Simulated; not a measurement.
**Diffusion barrier of Cu in BP**

Aim: the barrier when interstitial Cu hops to an equivalent place in BP, in a supercell of 32 host sites. The ends are relaxed and joined by a climbing-image nudged elastic band.

Program: an electronic-structure code. Level of theory: DFT PBE, scalar-relativistic, plane waves, PAW. These are calculated values, not measurements.

2 further runs of the same task are left out: 2 set aside as unsound or not needed.

**1. The system as given**

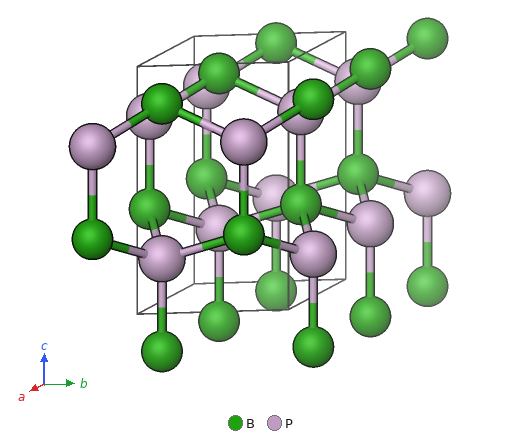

Start, viewed slightly off an axis; boron green, phosphorus pink. 3×2×1 cells are drawn. Atoms on the faces are drawn again on the opposite ones.

Structure file:

```
B P
1.0
     3.19974    0.00000    0.00000
    -1.59987    2.77106    0.00000
     0.00000    0.00000    5.30562
B P
2 2
Direct
  0.66667 0.33333 0.50038
  0.33333 0.66667 0.00038
  0.66667 0.33333 0.87462
  0.33333 0.66667 0.37462
```

It goes back to an entry of the Materials Project, which need not be the stable form.

This cell was relaxed beforehand with the same method: volume 11.76 Å³/atom, gap on the mesh 1.08 eV.

**2. The defect cell, relaxed**

The supercell's rows are -2 -1 -1; 2 1 -1; 0 -2 1 in vectors of the relaxed cell. Atom 33 is the Cu that will move.

input.yaml reads:

```yaml
crystal:
  lattice:
    - [-4.7996152817, -2.771059175, -5.3056159552]
    - [4.7996152817, 2.771059175, -5.3056159552]
    - [3.1997435212, -5.5421183498, 5.3056159552]
  atoms:
    - { symbol: B, position: [0.208143776, 0.0414771093, 0.75] }
    - { symbol: B, position: [0.458143776, 0.2914771093, 0.25] }
    - { symbol: B, position: [0.333143776, 0.6664771093, 0.5] }
    - { symbol: B, position: [0.833143776, 0.1664771093, 0.5] }
    - { symbol: B, position: [0.083143776, 0.4164771093, 1.0] }
    - { symbol: B, position: [0.583143776, 0.9164771093, 1.0] }
    - { symbol: B, position: [0.708143776, 0.5414771093, 0.75] }
    - { symbol: B, position: [0.958143776, 0.7914771093, 0.25] }
    - { symbol: B, position: [0.4164771093, 0.083143776, 0.5] }
    - { symbol: B, position: [0.6664771093, 0.333143776, 0.0] }
    - { symbol: B, position: [0.5414771093, 0.708143776, 0.25] }
    - { symbol: B, position: [0.0414771093, 0.208143776, 0.25] }
    - { symbol: B, position: [0.2914771093, 0.458143776, 0.75] }
    - { symbol: B, position: [0.7914771093, 0.958143776, 0.75] }
    - { symbol: B, position: [0.9164771093, 0.583143776, 0.5] }
    - { symbol: B, position: [0.1664771093, 0.833143776, 0.0] }
    - { symbol: P, position: [0.0210228907, 0.854356224, 0.75] }
    - { symbol: P, position: [0.2710228907, 0.104356224, 0.25] }
    - { symbol: P, position: [0.1460228907, 0.479356224, 0.5] }
    - { symbol: P, position: [0.6460228907, 0.979356224, 0.5] }
    - { symbol: P, position: [0.8960228907, 0.229356224, 1.0] }
    - { symbol: P, position: [0.3960228907, 0.729356224, 1.0] }
    - { symbol: P, position: [0.5210228907, 0.354356224, 0.75] }
    - { symbol: P, position: [0.7710228907, 0.604356224, 0.25] }
    - { symbol: P, position: [0.229356224, 0.8960228907, 0.5] }
    - { symbol: P, position: [0.479356224, 0.1460228907, 0.0] }
    - { symbol: P, position: [0.354356224, 0.5210228907, 0.25] }
    - { symbol: P, position: [0.854356224, 0.0210228907, 0.25] }
    - { symbol: P, position: [0.104356224, 0.2710228907, 0.75] }
    - { symbol: P, position: [0.604356224, 0.7710228907, 0.75] }
    - { symbol: P, position: [0.729356224, 0.3960228907, 0.5] }
    - { symbol: P, position: [0.979356224, 0.6460228907, 0.0] }
    - { symbol: Cu, position: [0.8921066846, 0.8756538593, -0.0191668077], spin: 1.0 }
basis:
  ecutwfc: 420
  xc_grid: 2
kpoints:
  mp_grid: { grid: [2, 2, 2], shift: [0.5, 0.5, 0.5] }
hamiltonian:
  xc: pbe
scf:
  occupations: { method: gaussian, width: 0.02 }
output:
  forces: true
  stress: false
  eigenvalues: true
  populations: true
  write_density: true
  write_potential: true
  elf: true
  volumetric_format: npy
magnetization:
  spin_polarized: true
relax:
  adjacent_minimum: "off"
  f_tol: 0.02
  max_steps: 60
```

Command:

```console
dft run input.yaml --threads 4 --pin off --max-ram 10240MiB --backend cpu --events-out ev --progress --plain --runs-dir out
```

What it wrote, cut to the lines that bear on the results:

```text
Warning: RAYON_NUM_THREADS=4 ignored (pool sized by the plan → 4); use --threads N
[...]
Pseudopotentials: kind: paw
Pseudopotential: B, paw, valence charge 3, recommended cutoff 420 eV (normal), B.paw
Pseudopotential: P, paw, valence charge 5, recommended cutoff 420 eV (normal), P.paw
Pseudopotential: Cu, paw, valence charge 19, recommended cutoff 420 eV (normal), Cu.paw
Functional definition: PBE
[...]
Crystal: 33 atoms, lattice volume = 376.346 Å³
Basis set: ecut = 420 eV, 7331 PW (Γ), exchange–correlation on 108×108×120 points (8 copies of the dense FFT grid, shifted against one another)
Bands: 107, of which v1, the nominal top of the filled ones, is band 74 counted from 1 (73 counted from 0)
Symmetry: 1 space group operations
Space group: P1 (ITA 1), of the structure as read, at distance tolerance 7.2e-5 Å
Magnetic group: BNS 1.1 (UNI 1), of the structure as read, at distance tolerance 7.2e-5 Å
k-points: 4 of 8 (time reversal used)
[...]
Starting moments: Σ|m| = 1 μB on 1 of 33 sites
[...]
SCF iter   1: F=—  HF=-21231.239459 eV  |F-HF|=—  |Δ(HF+E_count)|=         —  Δρ=7.86e-2 (↑7.86e-2 ↓5.42e-2)  dr2=6.25e1  dr2_m=1.01e0  M=0.041 μB ∫|m|=0.518 μB  β_m=0.30  ethr=3.10e-3  ⟨swp⟩=6.8  Hψ=3989  notcnv=0  defer=118
[...]
spin=Collinear: Resta preconditioning applied to the charge; magnetization (m = ρ↑ − ρ↓) channel mixes plain (no charge-response kernel on spin).
[...]
spin-set hold released at iteration 8 (site moments contracting): the magnetisation degrees of freedom join the quasi-Newton model from the next iteration; the mixer history was flushed
[...]
SCF iter  13: F=-21217.693290 eV  HF=-21217.693290 eV  |F-HF|=4.50e-8  |Δ(HF+E_count)|=   2.89e-6  Δρ=3.05e-6 (↑3.05e-6 ↓1.96e-6)  dr2=5.03e-8  dr2_m=6.45e-9  M=-0.000 μB ∫|m|=0.000 μB  ethr=6.80e-9  ⟨swp⟩=20.8  Hψ=9146  notcnv=0
WARN: the starting moments were not kept: the SCF closed with an absolute magnetisation of 1.4e-4 μB, where they sum to 1 μB in size (1 site). That is at most 0.1 of that sum. Measured as dr2_m measures the in/out step, that magnetisation stands 1.4e-9 eV from none, at or under the [...]
relax step   1: F+E_penalty+E_count = -21217.69329026 eV  Δ(F+E_penalty+E_count) = +0.000e0 eV  max|allowed force component| = 4.451e0 eV/Å  Δτ_max = 0.0000 Å  (13 SCF iters, dr2 threshold 1.00e-5 eV, accepted)
[...]
Starting moments: Σ|m| = 1 μB on 1 of 33 sites; this step starts from the density that it was given
[...]
```

**3. More of the same log: Cu interstitial, charge +0, atoms relaxed**

Output, continued, cut to the lines that bear on the results:

```text
SCF iter   1: F=—  HF=-21218.763428 eV  |F-HF|=—  |Δ(HF+E_count)|=         —  Δρ=4.76e-3 (↑4.76e-3 ↓4.36e-3)  dr2=1.82e-1  dr2_m=2.26e-2  M=0.000 μB ∫|m|=0.006 μB  β_m=0.30  ethr=1.29e-4  ⟨swp⟩=2.2  Hψ=3166  notcnv=0  defer=216
[...]
spin=Collinear: Resta preconditioning applied to the charge; magnetization (m = ρ↑ − ρ↓) channel mixes plain (no charge-response kernel on spin).
[...]
relax step   2: F+E_penalty+E_count = -21218.73043596 eV  Δ(F+E_penalty+E_count) = -1.037e0 eV  max|allowed force component| = 1.239e0 eV/Å  Δτ_max = 0.1154 Å  (6 SCF iters, dr2 threshold 1.00e-4 eV, accepted)
[...]
relax step   6: F+E_penalty+E_count = -21219.03698131 eV  Δ(F+E_penalty+E_count) = -1.380e-3 eV  max|allowed force component| = 5.676e-2 eV/Å  Δτ_max = 0.0374 Å  (7 SCF iters, dr2 threshold 7.17e-7 eV, accepted)
[...]
relax step   7: F+E_penalty+E_count = -21219.03861569 eV  Δ(F+E_penalty+E_count) = -1.634e-3 eV  max|allowed force component| = 9.247e-3 eV/Å  Δτ_max = 0.0096 Å  (7 SCF iters, accepted)
SCF converged after 7 iterations
Magnetization: 0.0000 μB (73.5000 up, 73.5000 down)
Absolute magnetization: 0.0000 μB (∫|ρ↑−ρ↓|, with the PAW one-centre terms)
Spin contamination: 0.0000 ħ² per cell (⟨S²⟩ above its minimum at these occupations)
[...]
Free energy (F): -21219.038616 eV
[...]
E sigma→0 (E₀):  -21219.038593 eV
Entropy (-TS):   -0.000045 eV (-0.001 meV/atom)
Fermi energy:    11.500074 eV
[...]
--- Forces (eV/Å), atoms counted from 1 ---
  atom   1  B     -0.00109233     0.00164981     0.00011538
  atom   2  B      0.00015675    -0.00117737     0.00068709
  atom   3  B      0.00030273    -0.00351087     0.00070113
  atom   4  B     -0.00214863     0.00099863     0.00235922
  atom   5  B      0.00209349     0.00240693     0.00006223
  atom   6  B     -0.00078709     0.00016918     0.00110767
  atom   7  B      0.00014804    -0.00008856     0.00143226
  atom   8  B      0.00001475    -0.00074528     0.00268850
[...]
```

**4. The log goes on: Cu interstitial, charge +0, atoms relaxed**

Output, continued, cut to the lines that bear on the results:

```text
  atom  20  P     -0.00202123    -0.00335603    -0.00237054
  atom  21  P     -0.00592566    -0.00272287    -0.00375478
  atom  22  P      0.00080808     0.00022778     0.00016821
  atom  23  P     -0.00051515     0.00053194    -0.00222219
  atom  24  P      0.00297999    -0.00149170    -0.00142829
  atom  25  P     -0.00048324    -0.00072994     0.00187787
  atom  26  P     -0.00129886     0.00154332     0.00262245
  atom  27  P      0.00100925    -0.00069894     0.00294102
[...]
--- Band table (eV; the first three rows and the last of 8) ---
[...]
--- Relaxed structure (7 steps of the walk, 7 accepted, 0 SCFs on fresh bases) ---
  F+E_penalty+E_count = -21219.03861569 eV   max|allowed force component| = 9.247e-3 eV/Å
  atoms:
    - { symbol: B, position: [0.20934384123938166, 0.041635055893137374, 0.7481821746022178] }
[...]
     5      B      3.6982    -0.0000
     6      B      3.6912    -0.0000
     7      B      3.6911    -0.0000
     8      B      3.7094    -0.0000
     9      B      3.7083    -0.0000
    10      B      3.7036     0.0000
    11      B      3.7411     0.0000
    12      B      3.7037     0.0000
    13      B      3.7412     0.0000
    14      B      3.7093    -0.0000
    15      B      3.7440    -0.0000
    16      P      4.2948    -0.0000
    17      P      4.2952     0.0000
    18      P      4.2204    -0.0000
    19      P      4.2206    -0.0000
    20      P      4.2991    -0.0000
    21      P      4.2210    -0.0000
    22      P      4.2319    -0.0000
    23      P      4.2320     0.0000
    24      P      4.2338    -0.0000
    25      P      4.2468     0.0000
    26      P      4.2208    -0.0000
    27      P      4.3292     0.0000
    28      P      4.2208    -0.0000
    29      P      4.3289     0.0000
    30      P      4.2338    -0.0000
    31      P      4.3530     0.0000
    32     Cu     18.1440     0.0000
  spilling = 0.008664 (of n_electrons = 147.000000)
```

It took 2.4 min on 4 threads of Arm Neoverse V1, shared host; peak memory 1.2 GiB.

The steps of the relaxation:

```csv
step,energy from step 1 (eV/cell),largest force component (eV/Å)
1,0.0000,4.4510
2,-1.0371,1.2393
3,-1.1833,0.8233
4,-1.3148,0.3151
5,-1.3423,0.0918
6,-1.3437,0.0568
7,-1.3453,0.0092
```

Step 1 is the start.

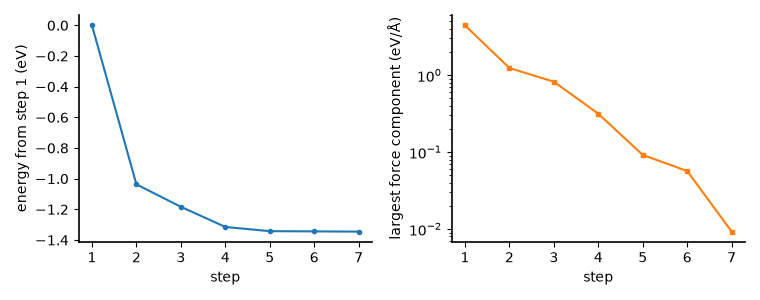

Energy and largest force along the relaxation.

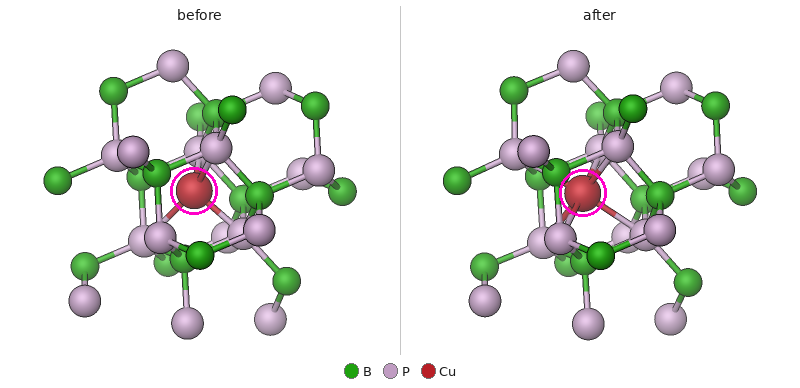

The structure before (left) and after (right), drawn at the same scale. Each atom of the cell is drawn once, at one copy chosen for all pictures, so bonds across the cell's faces may be missing.

The atom that moved most is Cu33, by 0.41 Å.

The maps below use the cell's axes, with the origin moved to put the defect at the centre.

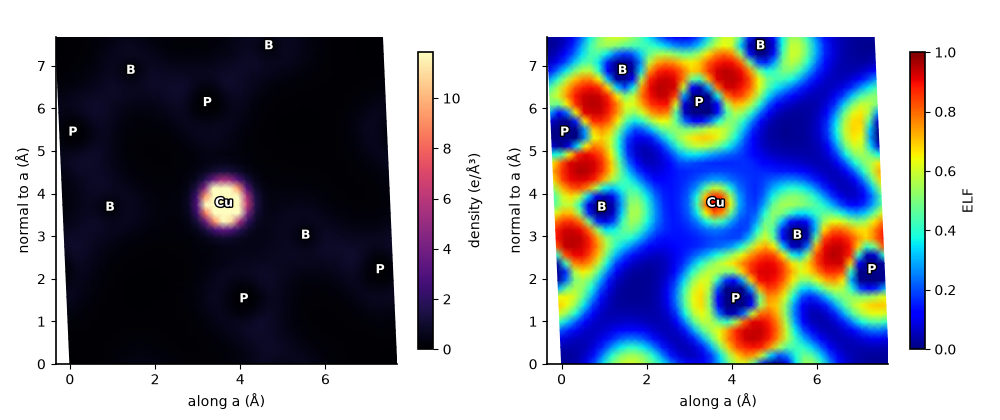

Density (left) and ELF (right) in a lattice plane of the grid's cell (edges 7.67 and 7.67 Å, at 0.499 of the third edge), which holds B and P and Cu. Only atoms in the plane are labelled; the density scale stops at 11.83 e/Å³. Both are smooth fields of the valence electrons: close to the nuclei they are not physical.

Outside the cores ELF peaks at 0.96 on the B–P line, 1.0 Å from B.

**5. Changing settings: xc revpbe, hubbard.sites [{species: Cu, l: d, u_eff: 1.0}], hubbard.double_counting amf**

input.yaml reads:

```yaml
crystal:
  lattice:
    - [-4.7996152817, -2.771059175, -5.3056159552]
    - [4.7996152817, 2.771059175, -5.3056159552]
    - [3.1997435212, -5.5421183498, 5.3056159552]
  atoms:
    - { symbol: B, position: [0.2093438412, 0.0416350559, 0.7481821746] }
    - { symbol: B, position: [0.4605977111, 0.2928942546, 0.2506497759] }
    - { symbol: B, position: [0.3248977012, 0.6621449355, 0.4922630172] }
    - { symbol: B, position: [0.832057471, 0.1693076935, 0.5065972888] }
    - { symbol: B, position: [0.087873785, 0.4094814958, 0.9994288357] }
    - { symbol: B, position: [0.5805688691, 0.9150413265, 0.99942474] }
    - { symbol: B, position: [0.7037989164, 0.5366481901, 0.7472566487] }
    - { symbol: B, position: [0.9559447177, 0.7888107162, 0.2515114278] }
    - { symbol: B, position: [0.4158947483, 0.0816853379, 0.5015158389] }
    - { symbol: B, position: [0.6623881554, 0.334147549, -0.0005993537] }
    - { symbol: B, position: [0.5405616521, 0.7061077782, 0.2495395413] }
    - { symbol: B, position: [0.0442025054, 0.2160773191, 0.2582733328] }
    - { symbol: B, position: [0.2904177118, 0.4559732787, 0.7492863101] }
    - { symbol: B, position: [0.7853603713, 0.9571723787, 0.7406317297] }
    - { symbol: B, position: [0.9137859494, 0.5795936543, 0.4973006237] }
    - { symbol: B, position: [0.1752431309, 0.8292954036, -0.0006328877] }
    - { symbol: P, position: [0.0228724397, 0.8501689518, 0.7407080956] }
    - { symbol: P, position: [0.2816438565, 0.1089138193, 0.258142558] }
    - { symbol: P, position: [0.1449521223, 0.4804632091, 0.5028895182] }
    - { symbol: P, position: [0.6414900063, 0.9769788234, 0.4959701495] }
    - { symbol: P, position: [0.8925661634, 0.2353285367, 0.9994253707] }
    - { symbol: P, position: [0.3989395691, 0.7236691691, 0.9994118888] }
    - { symbol: P, position: [0.5176888109, 0.3514657347, 0.7488786026] }
    - { symbol: P, position: [0.7682317359, 0.6019915514, 0.2499096523] }
    - { symbol: P, position: [0.226705965, 0.8941457013, 0.4979890291] }
    - { symbol: P, position: [0.4773528954, 0.1449027877, -0.0005792442] }
    - { symbol: P, position: [0.3542521592, 0.5189427737, 0.2495142474] }
    - { symbol: P, position: [0.8498598938, 0.0221131171, 0.2576655749] }
    - { symbol: P, position: [0.1041627303, 0.2688414905, 0.74934292] }
    - { symbol: P, position: [0.5916737838, 0.7638527342, 0.7412076055] }
    - { symbol: P, position: [0.7281269596, 0.3955534793, 0.5008160004] }
    - { symbol: P, position: [0.9783594242, 0.6345148673, -0.0006508843] }
    - { symbol: Cu, position: [0.9302909318, 0.927790745, -0.0004369361], spin: 1.0 }
basis:
  ecutwfc: 420
  xc_grid: 2
kpoints:
  mp_grid: { grid: [2, 2, 2], shift: [0.5, 0.5, 0.5] }
hamiltonian:
  xc: revpbe
  hubbard: { sites: [{ species: Cu, l: d, u_eff: 1.0 }], double_counting: amf }
scf:
  occupations: { method: gaussian, width: 0.02 }
output:
  forces: true
  eigenvalues: true
magnetization:
  spin_polarized: true
```

Command:

```console
dft run input.yaml --threads 4 --pin off --max-ram 10240MiB --backend cpu --events-out ev --progress --plain --runs-dir out
```

What it wrote, cut to the lines that bear on the results:

```text
Warning: RAYON_NUM_THREADS=4 ignored (pool sized by the plan → 4); use --threads N
B: projections on atomic orbitals take those of the free atom [He] 2s2 2p1, of charge +0.00 (hamiltonian.pseudopotentials.projection_atoms); the dataset's partial waves leave at most 3.0e-9 of an orbital's norm unspanned inside its sphere
P: projections on atomic orbitals take those of the free atom [Ne] 3s2 3p3, of charge +0.00 (hamiltonian.pseudopotentials.projection_atoms); the dataset's partial waves leave at most 1.0e-7 of an orbital's norm unspanned inside its sphere
Cu: projections on atomic orbitals take those of the free atom [Ne] 3s2 3p6 3d10 4s1, of charge +0.00 (hamiltonian.pseudopotentials.projection_atoms); the dataset's partial waves leave at most 2.0e-6 of an orbital's norm unspanned inside its sphere
[...]
Pseudopotentials: kind: paw
Pseudopotential: B, paw, valence charge 3, recommended cutoff 420 eV (normal), B.paw
Pseudopotential: P, paw, valence charge 5, recommended cutoff 420 eV (normal), P.paw
[...]
WARN: the starting moments were not kept: the SCF closed with an absolute magnetisation of 1.4e-5 μB, where they sum to 1 μB in size (1 site). That is at most 0.1 of that sum. Measured as dr2_m measures the in/out step, that magnetisation stands 5.3e-12 eV from none, at or under the [...]
SCF converged after 15 iterations
Magnetization: -0.0000 μB (73.5000 up, 73.5000 down)
Absolute magnetization: 0.0000 μB (∫|ρ↑−ρ↓|, with the PAW one-centre terms)
Spin contamination: 0.0000 ħ² per cell (⟨S²⟩ above its minimum at these occupations)
[...]
Free energy (F): -21272.227123 eV
[...]
E sigma→0 (E₀):  -21272.227106 eV
Entropy (-TS):   -0.000034 eV (-0.001 meV/atom)
Fermi energy:    11.588865 eV
[...]
DFT+U double counting: amf (around mean field; hamiltonian.hubbard.double_counting)
--- Forces (eV/Å), atoms counted from 1 ---
  atom   1  B     -0.00115617     0.00016226    -0.00025390
  atom   2  B     -0.00114456    -0.00046479     0.00029702
  atom   3  B      0.00033468    -0.00003119     0.00510426
  atom   4  B      0.00090489    -0.00074484     0.00680191
  atom   5  B      0.00017506     0.00128277     0.00166673
  atom   6  B     -0.00120788    -0.00005950     0.00253485
  atom   7  B      0.00291548    -0.00245685     0.00374921
  atom   8  B     -0.00067359     0.00283215     0.00499684
[...]
--- Band table (eV; the first three rows and the last of 8) ---
[...]
Occupation matrices written to <dir>
```

It took 23 s on 4 threads of Arm Neoverse V1, shared host; peak memory 1.3 GiB.

```csv
run,ending,energy change,gap (eV),force (eV/Å),cycles,time
step 2,converged,-,0.00,0.01,-,2.4 min
variant,converged,not comparable,0.00,0.03,15,23 s
```

Total energies don't compare across a change of functional; pressure, gap, moments and forces, where computed, barely move.

[end of part 1 of 2]
